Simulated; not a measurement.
# SiNH2 (quartet): inputs that go wrong at distance Si1–N2 = 2.074 Å

2 inputs are run for SiNH2 (quartet) as typed; the log has to tell whether the result can be used and what must change.

Method: the settings change from run to run; program: unnamed code, Gaussian basis.

**1. The system**

The geometry derives from a PBE0/def2-TZVP stationary point (not a proven minimum). One bond is set to the value named and the two fragments are kept rigid.

4 atoms, charge 0, spin multiplicity 4.

Atoms are counted from 1 here; the program's logs count them from 0.

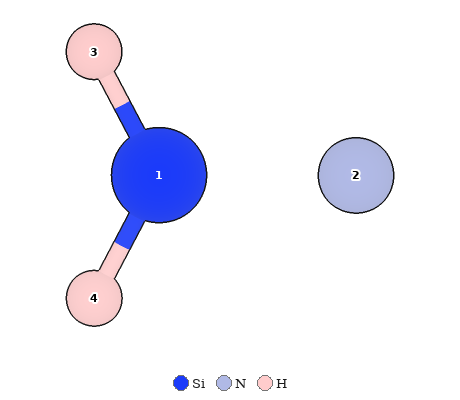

The structure; silicon blue, nitrogen light blue, hydrogen pink; atoms are numbered from 1 in the order of the file.

**2. Attempt 1**

in.yaml

```yaml
crystal:
  periodic: [false, false, false]
  atoms:
    - {symbol: Si, position_ang: [0.000000, 0.000000, 0.627378]}
    - {symbol: N, position_ang: [0.000000, 0.000000, -1.446622]}
    - {symbol: H, position_ang: [0.000000, 1.301958, 1.310683]}
    - {symbol: H, position_ang: [0.000000, -1.301958, 1.310683]}
basis:
  gaussian: {orbitals: cc-pVDZ}
magnetization: {spin_polarized: true, initial_magnetization: 4}
hamiltonian: {pseudopotentials: {relativity: none}}
correlation: {method: bccd_t, electrons: outside_noble_gas}
output: {forces: true}
```

Run with:

```console
$ dft run in.yaml --threads 1 --pin off --events-out ev --progress --plain --max-ram 2393MiB
```

Standard output:

```text
Error: a molecule whose nuclei and cores have a total charge of 23 cannot have a net charge of 0 together with 4 unpaired electrons
```

Wall time 0.03 s (1 thread of Intel Xeon 6975P-C, shared host).

Diagnosis: The run was refused. The number of unpaired electrons doesn't fit the electron count. To mend it, make charge and initial_magnetization agree.

**3. Attempt 2**

in.yaml

```yaml
crystal:
  periodic: [false, false, false]
  atoms:
    - {symbol: Si, position_ang: [0.000000, 0.000000, 0.627378]}
    - {symbol: N, position_ang: [0.000000, 0.000000, -1.446622]}
    - {symbol: H, position_ang: [0.000000, 1.301958, 1.310683]}
    - {symbol: H, position_ang: [0.000000, -1.301958, 1.310683]}
basis:
  gaussian: {orbitals: cc-pVDZ}
magnetization: {spin_polarized: false, initial_magnetization: 3}
correlation: {active_space: {ras: {orbitals: [10, 3, 29], electrons: 24, max_holes: 2, max_particles: 2}, fixed_orbitals: true}}
scf: {lower_state_search: off}
output: {forces: true}
```

The command is unchanged.

Standard output:

```text
Functional definition: HF
  name "HF"
  cite "Fock, Z. Phys. 61, 126 (1930) doi:10.1007/BF01340294"
  parent pbe
  exchange = exact_x
  correlation = 0
these checks for a lower state are left out or cut short: starts, cluster_reference, orbital_swaps, neighbouring_geometries, increment
405 factors; integrals over basis functions are off by at most 1.2e-3 eV
mean field evaluation 1: about -9370.4296 eV, gradient 1.1e1 eV
mean field evaluation 2: about -9370.4549 eV, gradient 1.1e1 eV
mean field evaluation 4: about -9371.3747 eV, gradient 9.9e-1 eV
mean field evaluation 8: about -9371.3894 eV, gradient 3.2e-3 eV
mean field -9371.38937792 eV, -344.3922074829 hartree, gradient 3.3e-6 eV, S^2 3.750000; 0 other end points of the search recorded, 0 dependent functions left out
reference -9371.38937792 eV, -344.3922074829 hartree; 13, 10 occupied and 29, 32 virtual orbitals, 405 factors
Error: 24 electrons in 42 orbitals form no window around the highest filled level of the reference
```

Wall time 0.18 s (1 thread of Intel Xeon 6975P-C, shared host).

What is wrong: The run stopped with an error. The electron count of the restricted space is wrong. Cure: count the correlated electrons again.

**4. How the runs ended**

| attempt | level | ended | cause | time |
| --- | --- | --- | --- | --- |
| 1 | BCCD(T) on UHF/cc-pVDZ | refused | the number of unpaired electrons doesn't fit the electron count | 0.03 s |
| 2 | CISD/cc-pVDZ | stopped by an error | the electron count of the restricted space is wrong | 0.18 s |

1 refused, 1 stopped by an error.
